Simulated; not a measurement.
## Cr_Al in AlN (P6_3mc), charge −1

How does the lattice of AlN (P6_3mc) respond to Cr_Al at charge −1, and which states lie at the filling edge? The model is a cell of 72 host atoms with 1 Al taken out and 1 Cr put in.

Calculated with an electronic-structure code; plane-wave PAW DFT, r2SCAN; relaxation and single points of a defect supercell at fixed charge in a uniform background.

### 1. Set-up

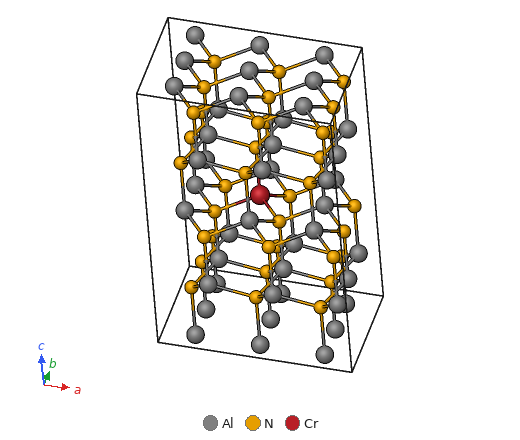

Start, viewed slightly off an axis; aluminium grey, nitrogen orange, chromium red. Some periodic images of atoms are drawn too.

The cell holds 72 atoms: 35 Al, 36 N and 1 Cr. Cell: a = 9.320 Å, b = 9.320 Å, c = 9.956 Å, α = 90.0°, β = 90.0°, γ = 120.0°. It derives from AlN (space group P6_3mc). Nearest the centre at fractional (0.444, 0.556, 0.500): Cr34 at 0.00 Å, N11 at 1.89 Å, N43 at 1.89 Å, N35 at 1.89 Å, N40 at 1.90 Å, Al9 at 3.07 Å, Al13 at 3.07 Å, Al41 at 3.07 Å. The cell carries charge −1.

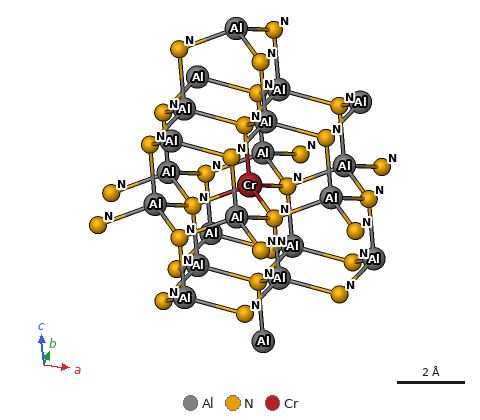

The atoms within 5 Å of the centre.

Coordinates:

```xyz
72
Lattice="9.3196 0.0000 0.0000 -4.6598 8.0710 0.0000 0.0000 0.0000 9.9565" Properties=species:S:1:pos:R:3 pbc="T T T"
Al    1.5533    0.8968    2.4852
Al    0.0000    1.7936    4.9743
N     1.5533    0.8968    4.3848
N     0.0000    1.7936    1.8957
Al    1.5533    0.8968    7.4634
Al    0.0000    1.7936    9.9525
N     1.5533    0.8968    9.3631
N     0.0000    1.7936    6.8739
Al    0.0000    3.5871    2.4852
Al   -1.5533    4.4839    4.9743
N     0.0000    3.5871    4.3848
N    -1.5533    4.4839    1.8957
Al    0.0000    3.5871    7.4634
Al   -1.5533    4.4839    9.9525
N     0.0000    3.5871    9.3631
N    -1.5533    4.4839    6.8739
Al   -1.5533    6.2774    2.4852
Al   -3.1065    7.1742    4.9743
N    -1.5533    6.2774    4.3848
N    -3.1065    7.1742    1.8957
Al   -1.5533    6.2774    7.4634
Al   -3.1065    7.1742    9.9525
N    -1.5533    6.2774    9.3631
N    -3.1065    7.1742    6.8739
Al    4.6598    0.8968    2.4852
Al    3.1065    1.7936    4.9743
N     4.6598    0.8968    4.3848
N     3.1065    1.7936    1.8957
Al    4.6598    0.8968    7.4634
Al    3.1065    1.7936    9.9525
N     4.6598    0.8968    9.3631
N     3.1065    1.7936    6.8739
Al    3.1065    3.5871    2.4852
Cr    1.5533    4.4839    4.9743
N     3.1065    3.5871    4.3848
N     1.5533    4.4839    1.8957
Al    3.1065    3.5871    7.4634
Al    1.5533    4.4839    9.9525
N     3.1065    3.5871    9.3631
N     1.5533    4.4839    6.8739
Al    1.5533    6.2774    2.4852
Al    0.0000    7.1742    4.9743
N     1.5533    6.2774    4.3848
N     0.0000    7.1742    1.8957
Al    1.5533    6.2774    7.4634
Al    0.0000    7.1742    9.9525
N     1.5533    6.2774    9.3631
N     0.0000    7.1742    6.8739
Al    7.7663    0.8968    2.4852
Al    6.2130    1.7936    4.9743
N     7.7663    0.8968    4.3848
N     6.2130    1.7936    1.8957
Al    7.7663    0.8968    7.4634
Al    6.2130    1.7936    9.9525
N     7.7663    0.8968    9.3631
N     6.2130    1.7936    6.8739
Al    6.2130    3.5871    2.4852
Al    4.6598    4.4839    4.9743
N     6.2130    3.5871    4.3848
N     4.6598    4.4839    1.8957
Al    6.2130    3.5871    7.4634
Al    4.6598    4.4839    9.9525
N     6.2130    3.5871    9.3631
N     4.6598    4.4839    6.8739
Al    4.6598    6.2774    2.4852
Al    3.1065    7.1742    4.9743
N     4.6598    6.2774    4.3848
N     3.1065    7.1742    1.8957
Al    4.6598    6.2774    7.4634
Al    3.1065    7.1742    9.9525
N     4.6598    6.2774    9.3631
N     3.1065    7.1742    6.8739
```

Known beforehand: the electronic dielectric constant, (4.49, 4.49, 4.72), and the static one, (8.15, 8.15, 9.65), computed on the host (DFPT, PBEsol, on the r2SCAN cell), and a cell off the functional's own equilibrium shifts the ionic part.

The cell's shortest repeat is 9.3 Å.

The total moment is held at 4 μB.

### 2. Geometry, r2SCAN

Each atom starts 0.05 Å or so off its site in a random direction: a symmetric start keeps its symmetry, and would miss off-centre moves and Jahn–Teller distortions. Forces are taken at one point at (¼, ¼, ¼). The cell holds 1 electron more than the neutral one, with a uniform background that keeps it neutral on the whole. The moment is locked at 4 μB to get this spin state; other moments, where tried, are runs of their own.

qm1_M4.relax/input.yaml reads:

```yaml
crystal:
  lattice:
    - [9.31956554, 9.0e-08, 0.0]
    - [-4.65978284, 8.07098046, 0.0]
    - [0.0, 0.0, 9.95647772]
  atoms:
    - { symbol: Al, position: [0.22222222, 0.11111111, 0.24960167] }
    - { symbol: Al, position: [0.11111111, 0.22222222, 0.49960167] }
    - { symbol: "N", position: [0.22222222, 0.11111111, 0.44039833] }
    - { symbol: "N", position: [0.11111111, 0.22222222, 0.19039833] }
    - { symbol: Al, position: [0.22222222, 0.11111111, 0.74960167] }
    - { symbol: Al, position: [0.11111111, 0.22222222, 0.99960167] }
    - { symbol: "N", position: [0.22222222, 0.11111111, 0.94039833] }
    - { symbol: "N", position: [0.11111111, 0.22222222, 0.69039833] }
    - { symbol: Al, position: [0.22222222, 0.44444444, 0.24960167] }
    - { symbol: Al, position: [0.11111111, 0.55555556, 0.49960167] }
    - { symbol: "N", position: [0.22222222, 0.44444444, 0.44039833] }
    - { symbol: "N", position: [0.11111111, 0.55555556, 0.19039833] }
    - { symbol: Al, position: [0.22222222, 0.44444444, 0.74960167] }
    - { symbol: Al, position: [0.11111111, 0.55555556, 0.99960167] }
    - { symbol: "N", position: [0.22222222, 0.44444444, 0.94039833] }
    - { symbol: "N", position: [0.11111111, 0.55555556, 0.69039833] }
    - { symbol: Al, position: [0.22222222, 0.77777778, 0.24960167] }
    - { symbol: Al, position: [0.11111111, 0.88888889, 0.49960167] }
    - { symbol: "N", position: [0.22222222, 0.77777778, 0.44039833] }
    - { symbol: "N", position: [0.11111111, 0.88888889, 0.19039833] }
    - { symbol: Al, position: [0.22222222, 0.77777778, 0.74960167] }
    - { symbol: Al, position: [0.11111111, 0.88888889, 0.99960167] }
    - { symbol: "N", position: [0.22222222, 0.77777778, 0.94039833] }
    - { symbol: "N", position: [0.11111111, 0.88888889, 0.69039833] }
    - { symbol: Al, position: [0.55555556, 0.11111111, 0.24960167] }
    - { symbol: Al, position: [0.44444444, 0.22222222, 0.49960167] }
    - { symbol: "N", position: [0.55555556, 0.11111111, 0.44039833] }
    - { symbol: "N", position: [0.44444444, 0.22222222, 0.19039833] }
    - { symbol: Al, position: [0.55555556, 0.11111111, 0.74960167] }
    - { symbol: Al, position: [0.44444444, 0.22222222, 0.99960167] }
    - { symbol: "N", position: [0.55555556, 0.11111111, 0.94039833] }
    - { symbol: "N", position: [0.44444444, 0.22222222, 0.69039833] }
    - { symbol: Al, position: [0.55555556, 0.44444444, 0.24960167] }
    - { symbol: Cr, position: [0.44444444, 0.55555556, 0.49960167], spin: 4.0 }
    - { symbol: "N", position: [0.55555556, 0.44444444, 0.44039833] }
    - { symbol: "N", position: [0.44444444, 0.55555556, 0.19039833] }
    - { symbol: Al, position: [0.55555556, 0.44444444, 0.74960167] }
    - { symbol: Al, position: [0.44444444, 0.55555556, 0.99960167] }
    - { symbol: "N", position: [0.55555556, 0.44444444, 0.94039833] }
    - { symbol: "N", position: [0.44444444, 0.55555556, 0.69039833] }
    - { symbol: Al, position: [0.55555556, 0.77777778, 0.24960167] }
    - { symbol: Al, position: [0.44444444, 0.88888889, 0.49960167] }
    - { symbol: "N", position: [0.55555556, 0.77777778, 0.44039833] }
    - { symbol: "N", position: [0.44444444, 0.88888889, 0.19039833] }
    - { symbol: Al, position: [0.55555556, 0.77777778, 0.74960167] }
    - { symbol: Al, position: [0.44444444, 0.88888889, 0.99960167] }
    - { symbol: "N", position: [0.55555556, 0.77777778, 0.94039833] }
    - { symbol: "N", position: [0.44444444, 0.88888889, 0.69039833] }
    - { symbol: Al, position: [0.88888889, 0.11111111, 0.24960167] }
    - { symbol: Al, position: [0.77777778, 0.22222222, 0.49960167] }
    - { symbol: "N", position: [0.88888889, 0.11111111, 0.44039833] }
    - { symbol: "N", position: [0.77777778, 0.22222222, 0.19039833] }
    - { symbol: Al, position: [0.88888889, 0.11111111, 0.74960167] }
    - { symbol: Al, position: [0.77777778, 0.22222222, 0.99960167] }
    - { symbol: "N", position: [0.88888889, 0.11111111, 0.94039833] }
    - { symbol: "N", position: [0.77777778, 0.22222222, 0.69039833] }
    - { symbol: Al, position: [0.88888889, 0.44444444, 0.24960167] }
    - { symbol: Al, position: [0.77777778, 0.55555556, 0.49960167] }
    - { symbol: "N", position: [0.88888889, 0.44444444, 0.44039833] }
    - { symbol: "N", position: [0.77777778, 0.55555556, 0.19039833] }
    - { symbol: Al, position: [0.88888889, 0.44444444, 0.74960167] }
    - { symbol: Al, position: [0.77777778, 0.55555556, 0.99960167] }
    - { symbol: "N", position: [0.88888889, 0.44444444, 0.94039833] }
    - { symbol: "N", position: [0.77777778, 0.55555556, 0.69039833] }
    - { symbol: Al, position: [0.88888889, 0.77777778, 0.24960167] }
    - { symbol: Al, position: [0.77777778, 0.88888889, 0.49960167] }
    - { symbol: "N", position: [0.88888889, 0.77777778, 0.44039833] }
    - { symbol: "N", position: [0.77777778, 0.88888889, 0.19039833] }
    - { symbol: Al, position: [0.88888889, 0.77777778, 0.74960167] }
    - { symbol: Al, position: [0.77777778, 0.88888889, 0.99960167] }
    - { symbol: "N", position: [0.88888889, 0.77777778, 0.94039833] }
    - { symbol: "N", position: [0.77777778, 0.88888889, 0.69039833] }
  host:
    repeats: [3, 3, 2]
    atoms:
      - { symbol: Al, position: [0.66666667, 0.33333333, 0.49920333] }
      - { symbol: Al, position: [0.33333333, 0.66666667, 0.99920333] }
      - { symbol: "N", position: [0.66666667, 0.33333333, 0.88079667] }
      - { symbol: "N", position: [0.33333333, 0.66666667, 0.38079667] }
total_charge: -1
basis:
  ecutwfc: 500
  xc_grid: 2
hamiltonian:
  xc: r2scan
  pseudopotentials: { kind: paw, paw: { folder: soft_1 } }
kpoints:
  mp_grid: { grid: [1, 1, 1], shift: [0.25, 0.25, 0.25] }
magnetization:
  spin_polarized: true
  initial_magnetization: 4
  spin_locking: { lock_magnetization: hard }
scf:
  occupations: { method: fixed }
  max_iter: 80
output:
  forces: true
  charged_corrections:
    epsilon: [4.49, 4.49, 4.72]
    static_epsilon: [8.15, 8.15, 9.65]
    defect_position: [0.444444, 0.555556, 0.499602]
relax:
  f_tol: 0.02
  max_steps: 80
  random_displacement: { amplitude: 0.05, seed: 3730 }
checkpoint:
  write: "../qm1_M4.relax.run"
  compress: false
  write_wavefunctions: true
  write_every: 100000
```

Command:

```bash
$ dft run input.yaml --threads 4 --pin off --max-ram 15073MiB --backend cpu --events-out ev --progress --plain --runs-dir out
```

Numbers of over 12 decimals in the logs are rounded to 6 here.

The program printed:

```text
[... repeated set-up lines and file paths are left out, and long positions are rounded to six places ...]
Warning: This run holds its total moment fixed (magnetization.spin_locking.lock_magnetization: hard) and mixes its density by anderson or broyden (scf.mixing.algorithm, typed or taken by auto). [...]
Engine: dft, aarch64-unknown-linux-gnu
Pseudopotentials: kind: paw
Pseudopotential: Al, paw, valence charge 3, recommended cutoff 500 eV (meta_gga), soft_1/Al.paw
Pseudopotential: N, paw, valence charge 5, recommended cutoff 500 eV (meta_gga), soft_1/N.paw
Pseudopotential: Cr, paw, valence charge 14, recommended cutoff 500 eV (meta_gga), soft_1/Cr.paw
Functional definition: r2SCAN
  parameter k0 = 0.174
  parameter k1 = 0.065
  parameter a1 = 4.9479
  exchange = r2scan_x(k0 = k0, k1 = k1, a1 = a1)
  correlation = r2scan_c
Crystal: 72 atoms, lattice volume = 748.907 Å³
Basis set: ecut = 500 eV, 18913 PW (Γ), exchange–correlation on 144×144×150 points (8 copies of the dense FFT grid, shifted against one another)
Bands: 224, of which v1, the nominal top of the filled ones, is band 150 counted from 1 (149 counted from 0)
Symmetry: 1 space group operations
k-points: 1
Non-local potential: Al, projectors of the file, l = 0: 2, l = 1: 2, l = 2: 1
Non-local potential: N, projectors of the file, l = 0: 2, l = 1: 2, l = 2: 1
Non-local potential: Cr, projectors of the file, l = 0: 3, l = 1: 2, l = 2: 3, l = 3: 1
PAW form: soft (Blöchl's): semilocal exchange-correlation on the pseudo side does not see the compensation charge
PAW frozen core: Al, regenerated for the run's functional (the file was generated under x = pbe(κ = 0.804, μ = 0.219515), c = pbe(β = 0.066725))
PAW frozen core: N, regenerated for the run's functional (the file was generated under x = pbe(κ = 0.804, μ = 0.219515), c = pbe(β = 0.066725))
PAW frozen core: Cr, regenerated for the run's functional (the file was generated under x = pbe(κ = 0.804, μ = 0.219515), c = pbe(β = 0.066725))
PAW one-centre angular grid: Al, 302 points (default); XC on 160 Gauss nodes
PAW one-centre angular grid: N, 302 points (default); XC on 160 Gauss nodes
PAW one-centre angular grid: Cr, 590 points (default); XC on 160 Gauss nodes
Initial density: superposition of atomic densities (chi_scale 0.1, normalization cell, long waves kept (reshape's long-wave potential 0.30 eV rms))
Starting moments: Σ|m| = 4 μB on 1 of 72 sites
Initial wavefunctions: pseudopotential atomic-orbital guess
Functional: x = r2scan, c = r2scan; τ floored in thin density (d = 2e-4 eV/Å³)
SCF iter   1: F=—  HF=-36286.243932 eV  |F-HF|=—  |Δ(HF+E_count)|=         —  Δρ=6.66e-2 (↑6.55e-2 ↓6.66e-2)  dr2=1.64e2  dr2_τ=4.72e0  dr2_m=4.46e-1  M=4.000 μB ∫|m|=4.156 μB  β_m=1.20  ethr=3.10e-3  ⟨swp⟩=5.5  Hψ=1459  notcnv=0  defer=140
preconditioner: auto → Resta (q_TF=auto, 2.342 Å⁻¹)  ε∞=3.4  [insulator: Δε(μ)=0.156 eV  Ē_g=14.993 eV  n_scr=162 (ndim 8)  ℏωp=23.2 eV  f_vac=0.000  ε∞_Penn≈3.4]
spin=Collinear: Resta preconditioning applied to the charge; magnetization (m = ρ↑ − ρ↓) channel mixes plain (no charge-response kernel on spin).
SCF iter   2: F=—  HF=-36255.570041 eV  |F-HF|=—  |Δ(HF+E_count)|=    3.07e1  Δρ=3.47e-2 (↑3.43e-2 ↓3.47e-2)  dr2=4.53e1  dr2_τ=3.50e-1  dr2_m=7.78e-2  M=4.000 μB ∫|m|=4.177 μB  β_m=1.20  ethr=3.10e-3  ⟨swp⟩=3.0  Hψ=782  notcnv=0  defer=142  κ⁻¹=1.0e0(r=1)
SCF iter   3: F=—  HF=-36251.382695 eV  |F-HF|=—  |Δ(HF+E_count)|=    4.19e0  Δρ=1.76e-2 (↑1.76e-2 ↓1.76e-2)  dr2=5.88e0  dr2_τ=6.13e-2  dr2_m=2.81e-3  M=4.000 μB ∫|m|=4.236 μB  β_m=1.20  ethr=3.10e-3  ⟨swp⟩=3.0  Hψ=928  notcnv=0  defer=141  κ⁻¹=6.2e-2(r=2)
SCF iter   4: F=—  HF=-36252.010106 eV  |F-HF|=—  |Δ(HF+E_count)|=   6.27e-1  Δρ=1.17e-2 (↑1.16e-2 ↓1.17e-2)  dr2=2.06e0  dr2_τ=2.98e-2  dr2_m=2.75e-3  M=4.000 μB ∫|m|=4.238 μB  β_m=1.20  ethr=1.96e-3  ⟨swp⟩=2.0  Hψ=400  notcnv=0  defer=138  κ⁻¹=7.9e-3(r=3)
[...]
Magnetization: 4.0000 μB (152.0000 up, 148.0000 down)
Absolute magnetization: 4.2011 μB (∫|ρ↑−ρ↓|, with the PAW one-centre terms)
Spin contamination: 0.0286 ħ² per cell (⟨S²⟩ above its minimum at these occupations)
Per-site moments (μB) at R_I (Å): [(6.407925301125966e-5, 0.777399), (0.00349161, 0.755378), (0.00238405, 0.776626), [... 69 left out ...]
Free energy (F): -36255.270313 eV
Harris-Foulkes:  -36255.270313 eV  (|F-HF|=3.22e-8)
Internal energy: -36255.270313 eV  (E = F + TS)
E sigma→0 (E₀):  -36255.270313 eV
Fermi energy:    10.109640 (↑ 10.109640, ↓ 6.899809) eV
--- Per-component energies (eV) ---
  E_band       = 157.054209
  E_kinetic    = 5974.641381
  E_local      = -9995.344322  (includes V_loc(G=0)·N_el)
  E_nonlocal   = 1616.207844
  E_hartree    = 3944.228105
  E_xc         = -3552.072507
  E_vxc        = -4388.581255  (∫ρ·V_xc dr)
  E_paw        = -22541.081366  (= ΣΔE_a)
  E_vpaw       = -1175.222624  (= ΣTr[D̂ρ^β])
  E_aug_tail   = 0.000660  (compensation charges beyond the density's cutoff)
  E_vtau       = 236.896754  (kinetic-family band-sum trace: ∫τ·v_τ [+ j·A + Jᵃ·Aᵃ] dr)
  E_ewald      = -11698.409665
  E_core_change = -3.440443  (= ΣΔE_core)
  E_smearing   = -0.000000  (= −TS)
  E_closure    = -0.000000  (closes the sum)
  E_deformation_potential = -17.347536  (in the stress; not in F)
  Σ components = -36255.270313   (vs F -36255.270313, Δ=0.00e0)
--- Forces (eV/Å), atoms counted from 1 ---
  atom   1  Al    -0.00312630    -0.00064740     0.00061414
  atom   2  Al     0.00078398     0.00531633    -0.00132226
  [... 6 atoms left out ...]
  atom   9  Al    -0.00945349     0.00075997     0.00617559
  [... 1 atom left out ...]
  atom  11  N     -0.00166610    -0.01632154     0.00412829
  [... 1 atom left out ...]
  atom  13  Al    -0.00869687     0.00195439     0.00033665
  [... 20 atoms left out ...]
  atom  34  Cr    -0.00424294    -0.00210977    -0.00698003
  atom  35  N     -0.00842898     0.00764937    -0.00864067
  [... 1 atom left out ...]
  atom  37  Al    -0.00758156     0.00145598     0.00006321
  [... 2 atoms left out ...]
  atom  40  N      0.00500235     0.00156936     0.00158173
  atom  41  Al    -0.00596604     0.00543822     0.00530139
  [... 1 atom left out ...]
  atom  43  N      0.01515406     0.00649067    -0.00088641
  [... 1 atom left out ...]
  atom  45  Al    -0.00849007     0.00283718     0.00050305
  [... 27 atoms left out ...]
  max |Σ_I F_I| component: 7.57e-3 eV/Å
--- Charged-cell corrections in eV (Makov–Payne, q = -1.000 e, ε = [8.150, 8.150, 9.650]) ---
  F (periodic)     = -36255.270313  (uncorrected; the corrections below are reported, never added to it)
  E_corr1          = +0.262777  (monopole, q²α_M/2ε̄L, of the cell on which ε is isotropic)
  F Makov-Payne    = -36255.007535  (F + E_corr1; no measured alignment; for a localised charge, not one spread in a band: unchecked)
  no potential alignment in this run, which stands beside a crystal: run the host's input off dft write-host-input, and read the two finished runs by dft place-levels (neither reads a slab, a wire or a sheet, whose cell leaves a vacuum)
--- Band table (eV) ---
  k-point 0 ↑: bands = ["-65.4865", "-35.7484", "-35.7131", "-35.7045", [... 216 left out ...] "17.8999", "17.9972", "18.0630", "18.1327"]
  k-point 0 ↓: bands = ["-61.1336", "-32.1289", "-30.9765", "-30.9522", [... 216 left out ...] "17.9825", "18.0379", "18.1362", "18.2909"]
--- Relaxed structure (7 steps of the walk, 6 accepted, 0 SCFs on fresh bases) ---
  F+E_penalty+E_count = -36255.27031261 eV   max|allowed force component| = 1.644e-2 eV/Å
  atoms:
    - { symbol: Al, position: [0.222101, 0.110276, 0.250051] }
    - { symbol: Al, position: [0.110964, 0.221968, 0.499631] }
    [... 6 atoms left out ...]
    - { symbol: Al, position: [0.219206, 0.442023, 0.249965] }
    [... 1 atom left out ...]
    - { symbol: N, position: [0.202670, 0.433947, 0.435436] }
    [... 1 atom left out ...]
    - { symbol: Al, position: [0.222177, 0.443670, 0.750665] }
    [... 20 atoms left out ...]
    - { symbol: Cr, position: [0.443989, 0.555028, 0.500288] }
    - { symbol: N, position: [0.564613, 0.434206, 0.435393] }
    [... 1 atom left out ...]
    - { symbol: Al, position: [0.555242, 0.443675, 0.750674] }
    [... 2 atoms left out ...]
    - { symbol: N, position: [0.444315, 0.554571, 0.702690] }
    - { symbol: Al, position: [0.556933, 0.779746, 0.249972] }
    [... 1 atom left out ...]
    - { symbol: N, position: [0.565050, 0.796350, 0.435436] }
    [... 1 atom left out ...]
    - { symbol: Al, position: [0.555267, 0.776747, 0.750662] }
    [... 27 atoms left out ...]
[key lines of the parts left out:]
SCF converged after 2 iterations
```

Elapsed: 4.2 min, on 4 threads of Arm Neoverse V1, shared host; peak memory 2.8 GiB.

(Part 1 of 2 ends here.)

[Logs are printed without paths, hosts, clocks, repeated set-up lines and the standing remarks that a program may print on its own settings, such as how far it seeks lower states.]

[Hosts, paths, dates, database ids (printed as entryN), source tags and the programs' standing remarks are cut or masked in the printed files.]

[A defect's name tells the site on which it was built; relaxed atoms can leave that site.]

[For some hosts the program warned that the k-mesh of the response run may be too coarse for force constants and the static dielectric constant; such warnings are not shown here.]
